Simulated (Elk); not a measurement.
# Which kernel shows the exciton? All-electron spectra of RbCl (Pm-3m), part 2 of 2

Can a cheap TDDFT kernel stand in for the Bethe-Salpeter equation in RbCl (Pm-3m)?

Elk 11.2.3 (patched build); LDA with a scissors shift, linear response and BSE, all-electron APW+lo. Known limits of the many-body steps: not at the basis limit; coarse k mesh; bindings not settled in the k mesh.

So far. Step 10 (BSE): ε(0) = 1.90, tallest peak 4.48 at 8.62 eV; lowest state 6.586 eV. Step 11 (BSE, triplet (no exchange term)): The lowest triplet lies at 6.506 eV; without spin-orbit coupling triplets are dark, so no spectrum is read.

### 12. BSE, no direct term

Level of this step: Bethe-Salpeter equation on LDA with a scissors shift, all-electron APW+lo (Elk).

The input, elk.in:

```
tasks
  185
  186
  187

xctype
  3

rgkmax
  8.5

gmaxvr
  18.0

lmaxapw
  10

lmaxo
  8

nxlo
  2

lorbcnd
  .true.

autolinengy
  .true.

tshift
  .false.

ngridk
  4 4 4

vkloff
  0.05 0.15 0.25

nempty
  10

swidth
  0.00551

scissor
  0.10899

gmaxrf
  2.5

wplot
  331 100 0
  0.0 0.6096

optcomp
  1 1
  2 2
  3 3

nvbse
  3

ncbse
  3

hdbse
  .false.

sppath
  './'

avec
  7.4379062985 0.0000000000 0.0000000000
  0.0000000000 7.4379062985 0.0000000000
  0.0000000000 0.0000000000 7.4379062985

atoms
  2
  'Rb.in'
  1
  0.0000000000 0.0000000000 0.0000000000
  'Cl.in'
  1
  0.5000000000 0.5000000000 0.5000000000
```

Run with:

```console
OMP_NUM_THREADS=4 elk > log
```

Numbers of over 12 decimals in the logs are rounded to 6 here.

Log:

```text
┌─────────────────────────────────┐
│ Elk code version 11.2.3 started │
└─────────────────────────────────┘

┌────────────────────┐
│ Current task : 185 │
└────────────────────┘

Info(writehmlbse): setting up BSE Hamiltonian matrix
Info(hmlxbse): 1 of 64 k-points
Info(hmlxbse): 2 of 64 k-points
[... further progress lines ...]

Info(writehmlbse): BSE Hamiltonian matrix written to HMLBSE.OUT

┌────────────────────┐
│ Current task : 186 │
└────────────────────┘
Info(writeevbse): diagonalising the BSE Hamiltonian matrix

Info(writeevbse):
 BSE eigenvectors and eigenvalues written to EVBSE.OUT
 BSE eigenvalues written to EIGVAL_BSE.OUT

┌────────────────────┐
│ Current task : 187 │
└────────────────────┘

Info(dielectric_bse):
 dielectric tensor written to EPSILON_BSE_ij.OUT
 for components
  i = 1, j = 1
  i = 2, j = 2
  i = 3, j = 3

┌──────────────────┐
│ Elk code stopped │
└──────────────────┘
```

Run time: 9.1 s. Hardware: 4 threads of Arm Neoverse V2, shared host; peak memory 0.16 GiB.

ε(0) = 1.68, tallest peak 3.38 at 11.58 eV; lowest state 7.748 eV.

### 13. BSE, fewer transitions

elk.in, as its differences from that of step 12:

```diff
@@ -60,9 +60,6 @@
 nvbse
-  3
+  2
 
 ncbse
-  3
-
-hdbse
-  .false.
+  2
```

Run with:

```console
OMP_NUM_THREADS=4 elk > log
```

Log:

```text
┌─────────────────────────────────┐
│ Elk code version 11.2.3 started │
└─────────────────────────────────┘

┌────────────────────┐
│ Current task : 185 │
└────────────────────┘

Info(writehmlbse): setting up BSE Hamiltonian matrix
Info(hmlxbse): 1 of 64 k-points
Info(hmlxbse): 2 of 64 k-points
[... further progress lines ...]

Info(writehmlbse): BSE Hamiltonian matrix written to HMLBSE.OUT

┌────────────────────┐
│ Current task : 186 │
└────────────────────┘
Info(writeevbse): diagonalising the BSE Hamiltonian matrix

Info(writeevbse):
 BSE eigenvectors and eigenvalues written to EVBSE.OUT
 BSE eigenvalues written to EIGVAL_BSE.OUT

┌────────────────────┐
│ Current task : 187 │
└────────────────────┘

Info(dielectric_bse):
 dielectric tensor written to EPSILON_BSE_ij.OUT
 for components
  i = 1, j = 1
  i = 2, j = 2
  i = 3, j = 3

┌──────────────────┐
│ Elk code stopped │
└──────────────────┘
```

Wall time 27 s (4 threads); peak memory 0.15 GiB.

ε(0) = 1.61, tallest peak 3.37 at 7.57 eV; lowest state 6.648 eV.

### 14. BSE, beyond Tamm-Dancoff

elk.in, as its differences from that of step 13:

```diff
@@ -60,6 +60,9 @@
 nvbse
-  2
+  3
 
 ncbse
-  2
+  3
+
+bsefull
+  .true.
```

Run with:

```console
OMP_NUM_THREADS=4 elk > log
```

Log:

```text
┌─────────────────────────────────┐
│ Elk code version 11.2.3 started │
└─────────────────────────────────┘

┌────────────────────┐
│ Current task : 185 │
└────────────────────┘

Info(writehmlbse): setting up BSE Hamiltonian matrix
Info(hmlxbse): 1 of 64 k-points
Info(hmlxbse): 2 of 64 k-points
[... further progress lines ...]

Info(writehmlbse): BSE Hamiltonian matrix written to HMLBSE.OUT

┌────────────────────┐
│ Current task : 186 │
└────────────────────┘
Info(writeevbse): diagonalising the BSE Hamiltonian matrix

Info(writeevbse):
 BSE eigenvectors and eigenvalues written to EVBSE.OUT
 BSE eigenvalues written to EIGVAL_BSE.OUT

┌────────────────────┐
│ Current task : 187 │
└────────────────────┘

Info(dielectric_bse):
 dielectric tensor written to EPSILON_BSE_ij.OUT
 for components
  i = 1, j = 1
  i = 2, j = 2
  i = 3, j = 3

┌──────────────────┐
│ Elk code stopped │
└──────────────────┘
```

The job ended after 70 s (4 threads; peak memory 0.19 GiB).

ε(0) = 1.90, tallest peak 4.49 at 8.62 eV; lowest state 6.585 eV.

### 15. BSE, more valence bands than there are

elk.in, as its differences from that of step 14:

```diff
@@ -60,3 +60,3 @@
 nvbse
-  3
+  200
 
@@ -64,5 +64,2 @@
   3
-
-bsefull
-  .true.
```

Run with:

```console
OMP_NUM_THREADS=4 elk > log
```

Log:

```text
┌─────────────────────────────────┐
│ Elk code version 11.2.3 started │
└─────────────────────────────────┘

┌────────────────────┐
│ Current task : 185 │
└────────────────────┘

Error(genidxbse): not enough valence states, reduce nvbse
```

Run time: 0.33 s. Hardware: 4 threads; peak memory 0.11 GiB.

The run stopped with an error after 0.33 s.

The program's words: Error(genidxbse): not enough valence states, reduce nvbse

The fault put into this input: more valence bands than there are.

### 16. The spectra together

All on the shifted 4×4×4 mesh, broadened by 0.15 eV. Times are wall times on 4 threads of Arm Neoverse V2, shared host, good to a factor of about two. BSE times leave out the screening step.

```tsv
level	ε(0)	tallest peak (eV)	height	lowest state (eV)	binding (eV)	time
independent particles	2.56	12.83	4.34	-	-	1.3 s
RPA with local fields	2.26	10.22	3.03	-	-	4.2 s
bootstrap kernel	2.68	9.37	6.25	-	-	4.5 s
adiabatic LDA kernel	2.38	12.98	3.44	-	-	6.2 s
BSE	1.90	8.62	4.48	6.586	1.154	40 s
BSE, triplet (no exchange term)	-	-	-	6.506	1.234	32 s
BSE, no direct term	1.68	11.58	3.38	7.748	-0.008	9.1 s
BSE, fewer transitions	1.61	7.57	3.37	6.648	1.091	27 s
BSE, beyond Tamm-Dancoff	1.90	8.62	4.49	6.585	1.154	70 s
```

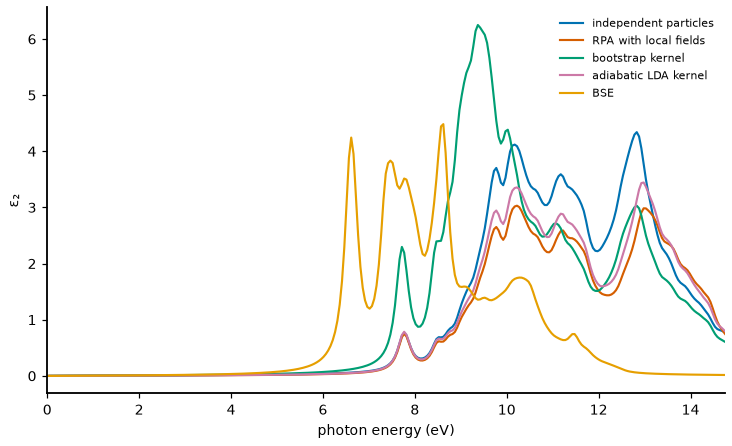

ε₂ at each level.

### 17. Summary of results

| Property | Result |
| --- | --- |
| LDA gap | 4.53 eV |
| TB09 gap | 7.52 eV (loop not fully converged; the shift rests on it) |
| lowest exciton, BSE | 6.59 eV (not settled in the k mesh) |
| kernel nearest to BSE | bootstrap kernel |

Judged by the weight under ε₂ up to 1 eV above the direct gap, bootstrap kernel comes nearest to BSE (35 % of it); the others hold 12 % (independent particles), 11 % (adiabatic LDA kernel) and 10 % (RPA with local fields). BSE puts the lowest exciton at 6.59 eV, 1.15 eV under the least direct gap on this mesh; one mesh cell's Coulomb term is 1.15 eV, so the binding is not shown settled. Local fields lower ε(0) from 2.56 to 2.26. BSE gives 1.90 from its narrow window of bands, against 1.68 without the direct term. No kernel puts its tallest peak under the direct gap; smaller peaks under it are not judged by this test. The variant «triplet (no exchange term)» moves the lowest state by −0.080 eV. The variant «no direct term» moves the lowest state by +1.162 eV. The variant «fewer transitions» moves the lowest state by +0.063 eV. The variant «beyond Tamm-Dancoff» moves the lowest state by under 1 meV. The mesh is coarse, so peak shapes are jagged and only trends between levels carry over. The shifted mesh breaks the symmetry, so axes that should agree can differ.

[Paths, hosts, dates, memory and timing lines, banners, echoed tables and standing remarks are left out of the program output.]

[Logs are printed without paths, hosts, clocks, repeated set-up lines and the standing remarks that a program may print on its own settings, such as how far it seeks lower states.]

[Runs of the session that timed out or met a known fault of the program may be left out.]

[Hosts, paths, dates, database ids (printed as entryN), source tags and the programs' standing remarks are cut or masked in the printed files.]
